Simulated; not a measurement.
# C₄H₆F₂Ge: trial inputs and their diagnosis

Aim: try 3 inputs for C₄H₆F₂Ge as typed, read how each ends, and find what has to change.

The runs use an electronic-structure code, Gaussian basis; the settings change from run to run.

## 1. The molecule

The structure was relaxed beforehand with PBE0-D4 in a triple-zeta def2 set.

13 atoms, charge 0, spin multiplicity 1.

Atoms are counted from 1 here; the program's logs count them from 0.

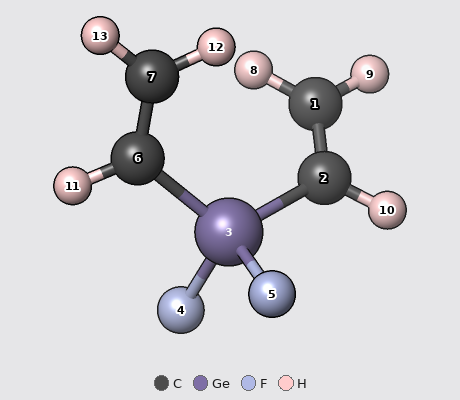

The geometry (carbon dark grey, germanium purple, fluorine light blue, hydrogen pink); atoms are numbered from 1 in the order of the file.

Coordinates:

```mol
C4H6F2Ge
  3D, bonds by distance, orders not assigned

 13 12  0  0  0  0  0  0  0  0999 V2000
    0.1703   -2.0358   -0.2950 C   0  0
    0.8341   -1.3133    0.5996 C   0  0
    0.2520    0.4365    1.1339 Ge  0  0
   -0.7073    0.3383    2.5735 F   0  0
    1.6508    1.3038    1.6758 F   0  0
   -0.7310    1.4843   -0.1396 C   0  0
   -0.5527    1.3541   -1.4489 C   0  0
   -0.7346   -1.6746   -0.7752 H   0  0
    0.5005   -3.0296   -0.5835 H   0  0
    1.7343   -1.7090    1.0614 H   0  0
   -1.4462    2.2060    0.2448 H   0  0
    0.1552    0.6457   -1.8695 H   0  0
   -1.1050    1.9588   -2.1624 H   0  0
  1  2  8  0
  2  3  8  0
  3  4  8  0
  3  5  8  0
  3  6  8  0
  6  7  8  0
  1  8  8  0
  1  9  8  0
  2 10  8  0
  6 11  8  0
  7 12  8  0
  7 13  8  0
M  END
```

## 2. Attempt 1

Input file in.yaml:

```yaml
crystal:
  periodic: [false, false, false]
  atoms:
    - {symbol: C, position_ang: [0.321900, -3.847135, -0.557543]}
    - {symbol: C, position_ang: [1.576238, -2.481724, 1.133112]}
    - {symbol: Ge, position_ang: [0.476230, 0.824850, 2.142850]}
    - {symbol: F, position_ang: [-1.336619, 0.639313, 4.863242]}
    - {symbol: F, position_ang: [3.119501, 2.463825, 3.166759]}
    - {symbol: C, position_ang: [-1.381339, 2.805005, -0.263715]}
    - {symbol: C, position_ang: [-1.044463, 2.558838, -2.737971]}
    - {symbol: H, position_ang: [-1.388147, -3.164566, -1.465004]}
    - {symbol: H, position_ang: [0.945844, -5.725179, -1.102670]}
    - {symbol: H, position_ang: [3.277269, -3.229461, 2.005786]}
    - {symbol: H, position_ang: [-2.732949, 4.168744, 0.462617]}
    - {symbol: H, position_ang: [0.293306, 1.220152, -3.532912]}
    - {symbol: H, position_ang: [-2.088219, 3.701574, -4.086395]}
basis:
  gaussian: {orbitals: STO-3G, nuclear_model: gaussian}
magnetization: {spin_polarized: true, initial_magnetization: 2}
hamiltonian: {xc: {name: PBE0-DH}}
```

The run is started by

```sh
dft run in.yaml --threads 4 --pin off --events-out ev --progress --plain --max-ram 11315MiB
```

Standard output:

```text
Functional definition: PBE0-DH
  name "PBE0-DH"
  cite "Brémond & Adamo, J. Chem. Phys. 135, 024106 (2011) doi:10.1063/1.3604569"
  cite "Perdew, Burke & Ernzerhof, Phys. Rev. Lett. 77, 3865 (1996) doi:10.1103/PhysRevLett.77.3865"
  parameter a = 1/2
  parameter c = 1/8
  exchange = (1 - a)*pbe_x + a*exact_x
  correlation = (1 - c)*pbe_c + c*(mp2_os + mp2_ss)
628 factors; integrals over basis functions are off by at most 3.7e-5 eV
mean field evaluation 1: about -65286.2313 eV, gradient 4.2e1 eV
mean field evaluation 2: about -65286.2434 eV, gradient 4.2e1 eV
mean field evaluation 4: about -65210.2222 eV, gradient 6.6e1 eV
mean field evaluation 8: about -65298.0903 eV, gradient 3.3e1 eV
mean field evaluation 16: about -65338.1234 eV, gradient 1.4e0 eV
mean field evaluation 32: about -65338.6815 eV, gradient 1.6e-3 eV
mean field evaluation 64: about -65233.6140 eV, gradient 5.3e1 eV
mean field evaluation 96: about -65312.3673 eV, gradient 1.1e1 eV
mean field evaluation 128: about -65335.7347 eV, gradient 4.7e0 eV
mean field evaluation 160: about -65338.6815 eV, gradient 4.1e-6 eV
mean field evaluation 192: about -65338.6767 eV, gradient 3.2e-2 eV
mean field evaluation 224: about -65295.1043 eV, gradient 1.8e1 eV
mean field evaluation 256: about -65304.8567 eV, gradient 2.0e1 eV
mean field -65338.68152519 eV, -2401.1522579019 hartree, gradient 2.0e-8 eV, S^2 8.243107; 8 other end points of the search recorded, 0 dependent functions left out
15 core orbitals not correlated: weight in the atoms' cores, before any rotation towards them, 1.000 or more for the frozen orbitals, at most 0.000 for the correlated occupied ones
reference -65338.68154752 eV, -2401.1522587223 hartree; 26, 24 occupied and 13, 15 virtual orbitals, 628 factors
second order -3.29331241 eV of doubles, -0.00000000 eV of singles
Total energy: -65339.09321157 eV, -2401.1673870971 hartree
```

It took 76 s on 4 threads of Arm Neoverse V1, shared host; peak memory 0.31 GiB.

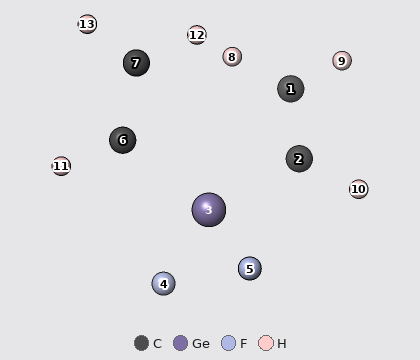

The geometry of this input.

**Diagnosis.** It ended without an error, which proves nothing about the input. The coordinates are in bohr but typed as ångström. The shortest distance is 2.05 Å (C1–H9), against 1.09 Å in the relaxed molecule. It also asks for charge 0 and multiplicity 3, another species or state than the molecule above. Its energy is no property of the relaxed molecule. Fix: take the coordinates from the file in ångström, and set charge and spin to those of the species named.

## 3. Attempt 2

Input file in.yaml:

```yaml
crystal:
  periodic: [false, false, false]
  atoms:
    - {symbol: C, position_ang: [0.069442, -1.969446, -0.218765]}
    - {symbol: C, position_ang: [0.853634, -1.445909, 0.677294]}
    - {symbol: Ge, position_ang: [0.371667, 0.483370, 1.186143]}
    - {symbol: F, position_ang: [-0.813636, 0.634476, 2.473329]}
    - {symbol: F, position_ang: [1.797284, 1.285938, 1.740854]}
    - {symbol: C, position_ang: [-0.789436, 1.579896, -0.018689]}
    - {symbol: C, position_ang: [-0.277719, 1.346076, -1.424142]}
    - {symbol: H, position_ang: [-0.673003, -1.603225, -0.598492]}
    - {symbol: H, position_ang: [0.411973, -3.310985, -0.416828]}
    - {symbol: H, position_ang: [1.563273, -1.591109, 0.955018]}
    - {symbol: H, position_ang: [-1.525131, 1.939465, 0.261201]}
    - {symbol: H, position_ang: [-0.243205, 0.632156, -1.811324]}
    - {symbol: H, position_ang: [-1.217355, 1.921995, -2.059561]}
basis:
  gaussian: {orbitals: aug-cc-pVDZ}
magnetization: {spin_polarized: true, initial_magnetization: 1}
hamiltonian: {xc: {name: HF}}
correlation: {method: rpa}
```

The command is unchanged.

Standard output:

```text
Error: a molecule whose nuclei and cores have a total charge of 80 cannot have a net charge of 0 together with 1 unpaired electrons
```

It took 0.05 s on 4 threads of Arm Neoverse V1, shared host.

Diagnosis: The program refused the input. The number of unpaired electrons doesn't fit the electron count. Its coordinates are also moved off the relaxed structure (shortest distance 0.78 Å, against 1.09 Å), and have to be restored too. Fix: make charge and initial_magnetization agree: an even electron count takes an even number of unpaired electrons.

## 4. Attempt 3

Input file in.yaml:

```yaml
crystal:
  periodic: [false, false, false]
  atoms:
    - {symbol: C, position_ang: [0.170342, -2.035815, -0.295039]}
    - {symbol: C, position_ang: [0.834109, -1.313271, 0.599617]}
    - {symbol: Ge, position_ang: [0.252010, 0.436492, 1.133947]}
    - {symbol: F, position_ang: [-0.707308, 0.338310, 2.573516]}
    - {symbol: F, position_ang: [1.650768, 1.303800, 1.675776]}
    - {symbol: C, position_ang: [-0.730973, 1.484344, -0.139552]}
    - {symbol: C, position_ang: [-0.552706, 1.354078, -1.448871]}
    - {symbol: H, position_ang: [-0.734575, -1.674615, -0.775246]}
    - {symbol: H, position_ang: [0.500519, -3.029633, -0.583507]}
    - {symbol: H, position_ang: [1.734256, -1.708956, 1.061416]}
    - {symbol: H, position_ang: [-1.446214, 2.206003, 0.244807]}
    - {symbol: H, position_ang: [0.155211, 0.645676, -1.869536]}
    - {symbol: H, position_ang: [-1.105038, 1.958788, -2.162426]}
basis:
  gaussian: {orbitals: def2-SVPD, nuclear_model: gaussian}
hamiltonian: {xc: {name: HF}}
correlation: {active_space: {window: {electrons: 3, orbitals: 2}}}
output: {forces: true}
```

The command is unchanged.

Standard output:

```text
Functional definition: HF
  name "HF"
  cite "Fock, Z. Phys. 61, 126 (1930) doi:10.1007/BF01340294"
  parent pbe
  exchange = exact_x
  correlation = 0
2095 factors; integrals over basis functions are off by at most 9.9e-4 eV
mean field evaluation 1: about -66084.4843 eV, gradient 4.5e1 eV
mean field evaluation 2: about -66084.5331 eV, gradient 4.5e1 eV
mean field evaluation 4: about -66088.9302 eV, gradient 4.5e0 eV
mean field evaluation 8: about -66088.9939 eV, gradient 1.9e-1 eV
mean field -66088.99411183 eV, -2428.7257368806 hartree, gradient 7.9e-6 eV, S^2 0.000000; 0 other end points of the search recorded, 0 dependent functions left out
reference -66088.99411183 eV, -2428.7257368806 hartree; 40, 40 occupied and 172, 172 virtual orbitals, 2095 factors
Error: 3 electrons in 2 orbitals form no window around the highest filled level of the reference
```

Wall time 3.6 s (4 threads of Arm Neoverse V1, shared host); peak memory 0.75 GiB.

What is wrong: The run stopped with an error. The active space doesn't fit the electrons. To mend it, choose a window whose electrons and orbitals fit the reference.

## 5. Summary

| attempt | level | ended | cause | time |
| --- | --- | --- | --- | --- |
| 1 | PBE0-DH/STO-3G | converged | the coordinates are in bohr but typed as ångström | 76 s |
| 2 | RPA/aug-cc-pVDZ | refused | the number of unpaired electrons doesn't fit the electron count | 0.05 s |
| 3 | HF/def2-SVPD | stopped by an error | the active space doesn't fit the electrons | 3.6 s |

1 converged, 1 refused, 1 stopped by an error. A refusal costs next to no computing time. The dangerous case is the input that converges on a wrong geometry, charge, spin, basis or grid: often only a look at the input shows it.
